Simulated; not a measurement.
# MgNa (doublet): correlated methods under varied settings

Aim: run MgNa (doublet) at one geometry under a spread of methods and options, and see what each costs and gives.

Computed with an electronic-structure code, Gaussian basis. Level: the settings change from run to run.

33 further runs of the same task are left out: 6 for a known fault of the program, 11 that didn't finish, 16 set aside as unsound or not needed. Runs told in other sessions of the task aren't counted.

## (1) The geometry

The geometry is a PBE0/def2-TZVPD stationary point (not a proven minimum) of the parent state, kept for this charge and spin.

2 atoms, charge 0, spin multiplicity 2.

Atoms are counted from 1 here; the program's logs count them from 0.

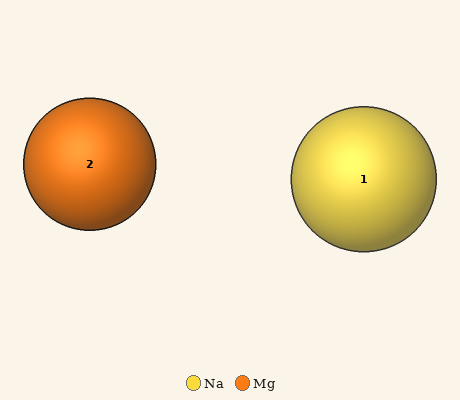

The structure; sodium yellow, magnesium orange; atoms are numbered from 1 in the order of the file.

## (2) CCSDT on ROHF/6-31G*

Input file in.yaml:

```yaml
crystal:
  periodic: [false, false, false]
  atoms:
    - {symbol: Na, position_ang: [0.000000, 0.000000, 0.000000]}
    - {symbol: Mg, position_ang: [0.000000, 0.000000, 3.241700]}
basis:
  gaussian: {orbitals: "6-31G*"}
magnetization: {spin_polarized: false, initial_magnetization: 1}
correlation: {method: ccsdt, electrons: outside_noble_gas}
accuracy: high
scf: {lower_state_search: off}
```

Run with:

```sh
$ dft run in.yaml --threads 1 --pin off --events-out ev --progress --plain --max-ram 2393MiB
```

Standard output:

```text
Functional definition: HF
  name "HF"
  cite "Fock, Z. Phys. 61, 126 (1930) doi:10.1007/BF01340294"
  parent pbe
  exchange = exact_x
  correlation = 0
these checks for a lower state are left out or cut short: stability, starts, cluster_reference, orbital_swaps, neighbouring_geometries, increment
602 factors; integrals over basis functions are off by at most 3.2e-9 eV
mean field evaluation 1: about -9834.9204 eV, gradient 1.6e0 eV
mean field evaluation 2: about -9834.9246 eV, gradient 1.7e0 eV
mean field evaluation 4: about -9835.0296 eV, gradient 1.5e-1 eV
mean field evaluation 8: about -9835.0309 eV, gradient 1.2e-5 eV
mean field -9835.03091776 eV, -361.4307198042 hartree, gradient 3.0e-8 eV, S^2 0.750000; 0 other end points of the search recorded, 0 dependent functions left out
10 core orbitals not correlated: weight in the atoms' cores, before any rotation towards them, 1.000 or more for the frozen orbitals, at most 0.000 for the correlated occupied ones
reference -9835.03091776 eV, -361.4307198042 hartree; 2, 1 occupied and 26, 27 virtual orbitals, 602 factors
second order -0.72165195 eV of doubles, -0.01216660 eV of singles
cycle   1  -0.94190993 eV  change   -2.1e-1 eV  update   7.1e-2
cycle   2  -1.09900938 eV  change   -1.6e-1 eV  update   3.8e-2
cycle   3  -1.11592000 eV  change   -1.7e-2 eV  update   1.4e-2
cycle   4  -1.12530238 eV  change   -9.4e-3 eV  update   8.0e-3
cycle   5  -1.12288064 eV  change    2.4e-3 eV  update   3.8e-3
cycle   6  -1.12211303 eV  change    7.7e-4 eV  update   1.2e-3
cycle   7  -1.12275021 eV  change   -6.4e-4 eV  update   5.2e-4
cycle   8  -1.12259541 eV  change    1.5e-4 eV  update   2.4e-4
cycle   9  -1.12253347 eV  change    6.2e-5 eV  update   1.1e-4
cycle  10  -1.12261763 eV  change   -8.4e-5 eV  update   5.0e-5
cycle  11  -1.12261686 eV  change    7.8e-7 eV  update   1.8e-5
cycle  12  -1.12261841 eV  change   -1.6e-6 eV  update   8.3e-6
cycle  13  -1.12261677 eV  change    1.6e-6 eV  update   2.8e-6
cycle  14  -1.12261743 eV  change   -6.6e-7 eV  update   1.1e-6
cycle  15  -1.12261760 eV  change   -1.7e-7 eV  update   4.2e-7
cycle  16  -1.12261769 eV  change   -9.0e-8 eV  update   1.9e-7
cycle  17  -1.12261759 eV  change    1.0e-7 eV  update   9.1e-8
cycle  18  -1.12261762 eV  change   -3.3e-8 eV  update   4.8e-8
cycle  19  -1.12261762 eV  change    7.2e-9 eV  update   3.3e-8
cycle  20  -1.12261763 eV  change   -1.6e-8 eV  update   2.4e-8
cycle  21  -1.12261762 eV  change    8.8e-9 eV  update   1.9e-8
cycle  22  -1.12261762 eV  change    2.9e-9 eV  update   1.0e-8
cycle  23  -1.12261762 eV  change    2.8e-9 eV  update   5.1e-9
cycle  24  -1.12261762 eV  change    2.0e-9 eV  update   2.4e-9
cycle  25  -1.12261762 eV  change   7.8e-10 eV  update  9.7e-10
cycle  26  -1.12261761 eV  change   1.4e-10 eV  update  3.9e-10
cycle  27  -1.12261762 eV  change  -3.7e-11 eV  update  1.6e-10
Total energy: -9836.15353537 eV, -361.4719752406 hartree
Checks for a lower state left out: stability, starts, cluster_reference, orbital_swaps, neighbouring_geometries, increment
```

Wall time 1.6 s (1 thread of Arm Neoverse V2, shared host).

From the report: correlation -1.1226 eV; T1 0.055; largest double amplitude 0.08.

## (3) CCSD on UHF/def2-mTZVP

Input file in.yaml:

```yaml
crystal:
  periodic: [false, false, false]
  atoms:
    - {symbol: Na, position_ang: [0.000000, 0.000000, 0.000000]}
    - {symbol: Mg, position_ang: [0.000000, 0.000000, 3.241700]}
basis:
  gaussian: {orbitals: def2-mTZVP}
magnetization: {spin_polarized: true, initial_magnetization: 1}
correlation: {method: ccsd, electrons: valence}
```

The command is unchanged.

Standard output:

```text
Functional definition: HF
  name "HF"
  cite "Fock, Z. Phys. 61, 126 (1930) doi:10.1007/BF01340294"
  parent pbe
  exchange = exact_x
  correlation = 0
306 factors; integrals over basis functions are off by at most 1.0e-4 eV
mean field evaluation 1: about -9835.4178 eV, gradient 1.8e0 eV
mean field evaluation 2: about -9835.4270 eV, gradient 1.8e0 eV
mean field evaluation 4: about -9835.5964 eV, gradient 4.2e-1 eV
mean field evaluation 8: about -9835.6046 eV, gradient 9.8e-2 eV
mean field evaluation 16: about -9835.6061 eV, gradient 2.0e-6 eV
mean field evaluation 32: about -9831.3920 eV, gradient 4.9e0 eV
mean field evaluation 64: about -9833.6997 eV, gradient 8.8e-3 eV
mean field evaluation 96: about -9832.6485 eV, gradient 1.3e0 eV
mean field -9835.60611270 eV, -361.4518578286 hartree, gradient 2.0e-6 eV, S^2 0.779093; 5 other end points of the search recorded, 0 dependent functions left out
determinant -9835.60611270 eV, -361.4518578286 hartree, with singles and doubles -9840.44081366 eV, -361.6295298115 hartree
determinant -9833.84145157 eV, -361.3870077281 hartree, with singles and doubles -9838.60850946 eV, -361.5621938744 hartree
determinant -9833.69972047 eV, -361.3817992064 hartree, with singles and doubles -9838.47431948 eV, -361.5572624836 hartree
determinant -9832.89009984 eV, -361.3520461967 hartree, with singles and doubles -9837.92807587 eV, -361.5371884010 hartree
2 core orbitals not correlated: weight in the atoms' cores, before any rotation towards them, 1.000 or more for the frozen orbitals, at most 0.000 for the correlated occupied ones
reference -9835.60611270 eV, -361.4518578286 hartree; 10, 9 occupied and 16, 17 virtual orbitals, 306 factors
second order -4.47769642 eV of doubles, -0.00000000 eV of singles
cycle   1  -4.83438191 eV  change    3.2e-4 eV  update   5.5e-4
cycle   2  -4.83440147 eV  change   -2.0e-5 eV  update   3.3e-4
cycle   3  -4.83438568 eV  change    1.6e-5 eV  update   1.3e-4
cycle   4  -4.83436083 eV  change    2.5e-5 eV  update   5.7e-5
cycle   5  -4.83440243 eV  change   -4.2e-5 eV  update   1.9e-5
cycle   6  -4.83441858 eV  change   -1.6e-5 eV  update   8.8e-6
Total energy: -9840.44053128 eV, -361.6295194344 hartree
```

It took 0.87 s on 1 thread of Arm Neoverse V2, shared host.

From the report: ⟨S²⟩ of the determinant 0.779 (pure doublet: 0.75); correlation -4.8344 eV; T1 0.013; largest double amplitude 0.08.

## (4) HF (UHF)/6-31G*

Input file in.yaml:

```yaml
crystal:
  periodic: [false, false, false]
  atoms:
    - {symbol: Na, position_ang: [0.000000, 0.000000, 0.000000]}
    - {symbol: Mg, position_ang: [0.000000, 0.000000, 3.241700]}
basis:
  gaussian: {orbitals: "6-31G*"}
magnetization: {spin_polarized: true, initial_magnetization: 1}
hamiltonian: {xc: hf, pseudopotentials: {relativity: scalar}}
output: {orbitals: {seedname: orbitals}}
```

The command is unchanged.

Standard output:

```text
Functional definition: HF
  name "HF"
  cite "Fock, Z. Phys. 61, 126 (1930) doi:10.1007/BF01340294"
  parent pbe
  exchange = exact_x
  correlation = 0
296 factors; integrals over basis functions are off by at most 1.1e-3 eV
mean field evaluation 1: about -9847.7914 eV, gradient 1.8e0 eV
mean field evaluation 2: about -9847.7960 eV, gradient 1.8e0 eV
mean field evaluation 4: about -9847.9679 eV, gradient 4.7e-1 eV
mean field evaluation 8: about -9848.0014 eV, gradient 1.5e-2 eV
mean field evaluation 16: about -9847.5586 eV, gradient 2.0e0 eV
mean field evaluation 32: about -9847.2546 eV, gradient 2.6e0 eV
mean field evaluation 64: about -9847.9711 eV, gradient 4.9e-1 eV
mean field evaluation 96: about -9847.9918 eV, gradient 1.4e-2 eV
mean field -9848.00138688 eV, -361.9073757527 hartree, gradient 2.4e-5 eV, S^2 0.846483; 0 other end points of the search recorded, 0 dependent functions left out
reference -9848.00138688 eV, -361.9073757527 hartree; 12, 11 occupied and 26, 27 virtual orbitals, 296 factors
Total energy: -9848.00138688 eV, -361.9073757527 hartree
Relativity: scalar
```

Wall time 0.33 s (1 thread of Arm Neoverse V2, shared host).

From the report: ⟨S²⟩ of the determinant 0.846 (pure doublet: 0.75).

## (5) CISD/aug-cc-pVTZ

Input file in.yaml:

```yaml
crystal:
  periodic: [false, false, false]
  atoms:
    - {symbol: Na, position_ang: [0.000000, 0.000000, 0.000000]}
    - {symbol: Mg, position_ang: [0.000000, 0.000000, 3.241700]}
basis:
  gaussian: {orbitals: aug-cc-pVTZ}
magnetization: {spin_polarized: false, initial_magnetization: 1}
correlation: {active_space: {ras: {orbitals: [1, 1, 88], electrons: 3, max_holes: 2, max_particles: 2}, fixed_orbitals: true}}
scf: {lower_state_search: light}
```

The command is unchanged.

Standard output:

```text
Functional definition: HF
  name "HF"
  cite "Fock, Z. Phys. 61, 126 (1930) doi:10.1007/BF01340294"
  parent pbe
  exchange = exact_x
  correlation = 0
569 factors; integrals over basis functions are off by at most 6.3e-4 eV
mean field evaluation 1: about -9835.8203 eV, gradient 1.7e0 eV
mean field evaluation 2: about -9835.8281 eV, gradient 1.8e0 eV
mean field evaluation 4: about -9835.9535 eV, gradient 5.6e-1 eV
mean field evaluation 8: about -9835.9658 eV, gradient 4.6e-3 eV
mean field evaluation 16: about -9835.8617 eV, gradient 1.5e0 eV
mean field evaluation 32: about -9835.8225 eV, gradient 1.9e0 eV
mean field -9835.96584625 eV, -361.4650777926 hartree, gradient 3.5e-6 eV, S^2 0.750000; 4 other end points of the search recorded, 0 dependent functions left out
reference -9835.96584625 eV, -361.4650777926 hartree; 12, 11 occupied and 88, 89 virtual orbitals, 569 factors
state -9837.09624724 eV, -361.5066192628 hartree
Total energy: -9837.09624724 eV, -361.5066192628 hartree
```

Wall time 3.8 s (1 thread of Arm Neoverse V2, shared host); peak memory 0.32 GiB.

From the report: 6,756 determinants.

## (6) CCSDT(Q)/B on ROHF/6-31G

Input file in.yaml:

```yaml
crystal:
  periodic: [false, false, false]
  atoms:
    - {symbol: Na, position_ang: [0.000000, 0.000000, 0.000000]}
    - {symbol: Mg, position_ang: [0.000000, 0.000000, 3.241700]}
basis:
  gaussian: {orbitals: 6-31G}
magnetization: {spin_polarized: false, initial_magnetization: 1}
correlation: {method: ccsdt_q_b, electrons: valence, diis_vectors: 12}
```

Same command.

Standard output:

```text
Functional definition: HF
  name "HF"
  cite "Fock, Z. Phys. 61, 126 (1930) doi:10.1007/BF01340294"
  parent pbe
  exchange = exact_x
  correlation = 0
473 factors; integrals over basis functions are off by at most 1.3e-7 eV
mean field evaluation 1: about -9834.8914 eV, gradient 1.6e0 eV
mean field evaluation 2: about -9834.9036 eV, gradient 1.6e0 eV
mean field evaluation 4: about -9834.9962 eV, gradient 4.1e-1 eV
mean field evaluation 8: about -9835.0063 eV, gradient 4.9e-3 eV
mean field evaluation 16: about -9834.9962 eV, gradient 4.1e-1 eV
mean field evaluation 32: about -9830.4424 eV, gradient 1.5e-6 eV
mean field evaluation 64: about -9834.8907 eV, gradient 1.6e0 eV
mean field evaluation 96: about -9835.0002 eV, gradient 3.6e-1 eV
mean field evaluation 128: about -9834.6151 eV, gradient 1.6e0 eV
mean field evaluation 160: about -9833.8168 eV, gradient 1.1e-2 eV
mean field evaluation 192: about -9832.1304 eV, gradient 9.0e-4 eV
mean field evaluation 224: about -9831.8783 eV, gradient 3.2e-1 eV
mean field evaluation 256: about -9833.8169 eV, gradient 1.1e-4 eV
mean field evaluation 288: about -9832.5198 eV, gradient 2.0e0 eV
mean field evaluation 320: about -9831.9266 eV, gradient 6.9e-1 eV
mean field evaluation 352: about -9834.9720 eV, gradient 9.2e-1 eV
mean field evaluation 384: about -9832.0589 eV, gradient 1.8e0 eV
mean field evaluation 416: about -9831.9198 eV, gradient 5.6e-1 eV
mean field evaluation 448: about -9832.1304 eV, gradient 9.2e-4 eV
mean field -9835.00630305 eV, -361.4298152304 hartree, gradient 5.7e-6 eV, S^2 0.750000; 14 other end points of the search recorded, 0 dependent functions left out
mean field evaluation 480: about -9835.0558 eV, gradient 4.8e-1 eV
determinant -9835.00630305 eV, -361.4298152304 hartree, with singles and doubles -9836.10548761 eV, -361.4702095178 hartree
determinant -9833.81693071 eV, -361.3861066030 hartree, with singles and doubles -9834.82848361 eV, -361.4232804865 hartree
determinant -9833.35405098 eV, -361.3690960867 hartree, with singles and doubles -9834.43598959 eV, -361.4088565973 hartree
determinant -9832.41689017 eV, -361.3346560624 hartree, with singles and doubles -9833.62890534 eV, -361.3791967983 hartree
determinant -9832.13039817 eV, -361.3241276754 hartree, with singles and doubles -9833.60262023 eV, -361.3782308381 hartree
determinant -9831.89724040 eV, -361.3155592855 hartree, with singles and doubles -9832.97737374 eV, -361.3552534536 hartree
determinant -9830.44238519 eV, -361.2620943426 hartree, with singles and doubles -9831.33152405 eV, -361.2947695930 hartree
2 core orbitals not correlated: weight in the atoms' cores, before any rotation towards them, 1.000 or more for the frozen orbitals, at most 0.000 for the correlated occupied ones
reference -9835.00630305 eV, -361.4298152304 hartree; 10, 9 occupied and 14, 15 virtual orbitals, 473 factors
second order -0.69342246 eV of doubles, -0.01309686 eV of singles
cycle   1  -0.93388927 eV  change   -2.3e-1 eV  update   7.5e-2
cycle   2  -1.11011612 eV  change   -1.8e-1 eV  update   3.5e-2
cycle   3  -1.10605142 eV  change    4.1e-3 eV  update   8.4e-3
cycle   4  -1.11217888 eV  change   -6.1e-3 eV  update   5.3e-3
cycle   5  -1.11466374 eV  change   -2.5e-3 eV  update   3.2e-3
cycle   6  -1.11252553 eV  change    2.1e-3 eV  update   1.5e-3
cycle   7  -1.11318949 eV  change   -6.6e-4 eV  update   5.6e-4
cycle   8  -1.11361541 eV  change   -4.3e-4 eV  update   1.7e-4
cycle   9  -1.11346270 eV  change    1.5e-4 eV  update   7.4e-5
cycle  10  -1.11340896 eV  change    5.4e-5 eV  update   3.5e-5
cycle  11  -1.11345301 eV  change   -4.4e-5 eV  update   1.9e-5
cycle  12  -1.11346344 eV  change   -1.0e-5 eV  update   6.7e-6
cycle  13  -1.11345342 eV  change    1.0e-5 eV  update   3.1e-6
cycle  14  -1.11345330 eV  change    1.2e-7 eV  update   1.0e-6
perturbative correction -0.00002191 eV, -0.0000008052 hartree
Total energy: -9836.11977826 eV, -361.4707346898 hartree
```

It took 12 s on 1 thread of Arm Neoverse V2, shared host; peak memory 0.41 GiB.

From the report: correlation -1.1135 eV; T1 0.014; largest double amplitude 0.07.

## (7) BCCD(T) on ROHF/cc-pVTZ-DK

Input file in.yaml:

```yaml
crystal:
  periodic: [false, false, false]
  atoms:
    - {symbol: Na, position_ang: [0.000000, 0.000000, 0.000000]}
    - {symbol: Mg, position_ang: [0.000000, 0.000000, 3.241700]}
basis:
  gaussian: {orbitals: cc-pVTZ-DK}
magnetization: {spin_polarized: false, initial_magnetization: 1}
correlation: {method: bccd_t, electrons: outside_noble_gas}
accuracy: high
output: {forces: true}
```

Launched as before.

Standard output:

```text
Functional definition: HF
  name "HF"
  cite "Fock, Z. Phys. 61, 126 (1930) doi:10.1007/BF01340294"
  parent pbe
  exchange = exact_x
  correlation = 0
881 factors; integrals over basis functions are off by at most 3.8e-9 eV
mean field evaluation 1: about -9849.8481 eV, gradient 1.7e0 eV
mean field evaluation 2: about -9849.8641 eV, gradient 1.7e0 eV
mean field evaluation 4: about -9849.9689 eV, gradient 5.2e-1 eV
mean field evaluation 8: about -9849.9822 eV, gradient 9.0e-3 eV
mean field evaluation 16: about -9849.9822 eV, gradient 1.4e-8 eV
mean field evaluation 32: about -9848.8294 eV, gradient 6.5e-2 eV
mean field evaluation 64: about -9849.8815 eV, gradient 1.3e0 eV
mean field evaluation 96: about -9847.7436 eV, gradient 3.7e0 eV
mean field evaluation 128: about -9848.5432 eV, gradient 3.2e0 eV
mean field evaluation 160: about -9847.5337 eV, gradient 5.1e-1 eV
mean field evaluation 192: about -9847.2270 eV, gradient 3.6e-1 eV
mean field evaluation 224: about -9848.8257 eV, gradient 2.0e-1 eV
mean field evaluation 256: about -9843.4823 eV, gradient 3.2e0 eV
mean field evaluation 288: about -9847.6228 eV, gradient 2.1e0 eV
mean field evaluation 320: about -9847.2328 eV, gradient 4.5e-1 eV
mean field evaluation 352: about -9841.1500 eV, gradient 8.3e0 eV
mean field evaluation 384: about -9846.8244 eV, gradient 2.6e0 eV
mean field evaluation 416: about -9848.6391 eV, gradient 1.6e0 eV
mean field evaluation 448: about -9847.5907 eV, gradient 1.7e0 eV
mean field evaluation 480: about -9846.9908 eV, gradient 4.1e0 eV
mean field -9849.98221514 eV, -361.9801698487 hartree, gradient 4.9e-8 eV, S^2 0.750000; 11 other end points of the search recorded, 0 dependent functions left out
mean field evaluation 512: about -9850.0376 eV, gradient 3.7e-1 eV
determinant -9849.98221514 eV, -361.9801698487 hartree, with singles and doubles -9851.15684521 eV, -362.0233367076 hartree
determinant -9848.82954002 eV, -361.9378098192 hartree, with singles and doubles -9850.11287855 eV, -361.9849716403 hartree
determinant -9848.36473017 eV, -361.9207283724 hartree, with singles and doubles -9849.66431269 eV, -361.9684871490 hartree
determinant -9847.52123172 eV, -361.8897303762 hartree, with singles and doubles -9848.74638616 eV, -361.9347539713 hartree
determinant -9847.22728262 eV, -361.8789279459 hartree, with singles and doubles -9848.32139657 eV, -361.9191358919 hartree
determinant -9847.15829264 eV, -361.8763926108 hartree, with singles and doubles -9848.71977007 eV, -361.9337758481 hartree
10 core orbitals not correlated: weight in the atoms' cores, before any rotation towards them, 1.000 or more for the frozen orbitals, at most 0.000 for the correlated occupied ones
reference -9849.98221514 eV, -361.9801698487 hartree; 2, 1 occupied and 56, 57 virtual orbitals, 881 factors
second order -0.78956474 eV of doubles, -0.01219149 eV of singles
cycle   1  -1.12257025 eV  change   -2.8e-2 eV  update   2.4e-2
cycle   2  -1.12938679 eV  change   -6.8e-3 eV  update   7.9e-3
cycle   3  -1.13147237 eV  change   -2.1e-3 eV  update   4.9e-3
cycle   4  -1.13159386 eV  change   -1.2e-4 eV  update   2.9e-3
cycle   5  -1.13113949 eV  change    4.5e-4 eV  update   1.8e-3
cycle   6  -1.13086514 eV  change    2.7e-4 eV  update   6.6e-4
cycle   7  -1.13086989 eV  change   -4.8e-6 eV  update   2.6e-4
cycle   8  -1.13089041 eV  change   -2.1e-5 eV  update   1.0e-4
cycle   9  -1.13088511 eV  change    5.3e-6 eV  update   4.8e-5
cycle  10  -1.13089700 eV  change   -1.2e-5 eV  update   2.0e-5
cycle  11  -1.13090358 eV  change   -6.6e-6 eV  update   7.7e-6
cycle  12  -1.13090542 eV  change   -1.8e-6 eV  update   2.6e-6
cycle  13  -1.13090532 eV  change    9.8e-8 eV  update   9.9e-7
cycle  14  -1.13090521 eV  change    1.1e-7 eV  update   3.7e-7
cycle  15  -1.13090522 eV  change   -4.7e-9 eV  update   1.5e-7
cycle  16  -1.13090523 eV  change   -1.1e-8 eV  update   6.4e-8
cycle  17  -1.13090524 eV  change   -1.2e-8 eV  update   4.4e-8
cycle  18  -1.13090523 eV  change    6.3e-9 eV  update   3.3e-8
cycle  19  -1.13090521 eV  change    2.3e-8 eV  update   1.0e-7
cycle  20  -1.13090522 eV  change   -1.1e-8 eV  update   4.1e-8
cycle  21  -1.13090522 eV  change  -8.6e-10 eV  update   1.3e-8
cycle  22  -1.13090522 eV  change  -8.1e-10 eV  update   4.5e-9
cycle  23  -1.13090522 eV  change   2.6e-10 eV  update   1.8e-9
cycle  24  -1.13090522 eV  change   3.4e-10 eV  update  8.4e-10
cycle  25  -1.13090522 eV  change   7.8e-11 eV  update  3.2e-10
perturbative correction -0.02777649 eV, -0.0010207672 hartree
the calculation of the forces begins
Total energy: -9851.14089685 eV, -362.0227506162 hartree
Relativity: scalar
Atom 0 at     0.000000     0.000000     0.000000 Å, force     0.000000    -0.000000    -0.188494 eV/Å
Atom 1 at     0.000000     0.000000     3.241700 Å, force    -0.000000     0.000000     0.188494 eV/Å
Dipole moment:     0.000000    -0.000000    -0.238547 e Å
```

Run time: 19 s. Hardware: 1 thread of Arm Neoverse V2, shared host; peak memory 0.56 GiB.

From the report: correlation -1.1587 eV; largest double amplitude 0.05.

## (8) The runs in one table

Where basis and cores are those of an earlier FCI/aug-cc-pVTZ run (-9837.1442 eV), and the records show the same count of frozen orbitals and kind of state, the miss against it is given; a blank cell means that this couldn't be shown.

```csv
level,correlated,functions,energy (eV),from FCI (meV),time
CCSDT on ROHF/6-31G*,outside noble gas,38,-9836.1535,,1.6 s
CCSD on UHF/def2-mTZVP,valence,28,-9840.4405,,0.87 s
HF (UHF)/6-31G* (relativity set),,38,-9848.0014,,0.33 s
CISD/aug-cc-pVTZ,outside noble gas,100,-9837.0962,48.0,3.8 s
CCSDT(Q)/B on ROHF/6-31G,valence,26,-9836.1198,,12 s
BCCD(T) on ROHF/cc-pVTZ-DK,outside noble gas,68,-9851.1409,,19 s
```

## (9) What came out

```
quantity                                     value
    runs                                         6
quickest  HF (UHF)/6-31G* (relativity set), 0.33 s
 slowest          BCCD(T) on ROHF/cc-pVTZ-DK, 19 s
```

In words: Total energies in different bases, with other cores or another treatment of relativity can't be set against each other. BCCD(T) on ROHF/cc-pVTZ-DK took 56 times as long as HF (UHF)/6-31G* (relativity set); the jobs differ in more than the method.
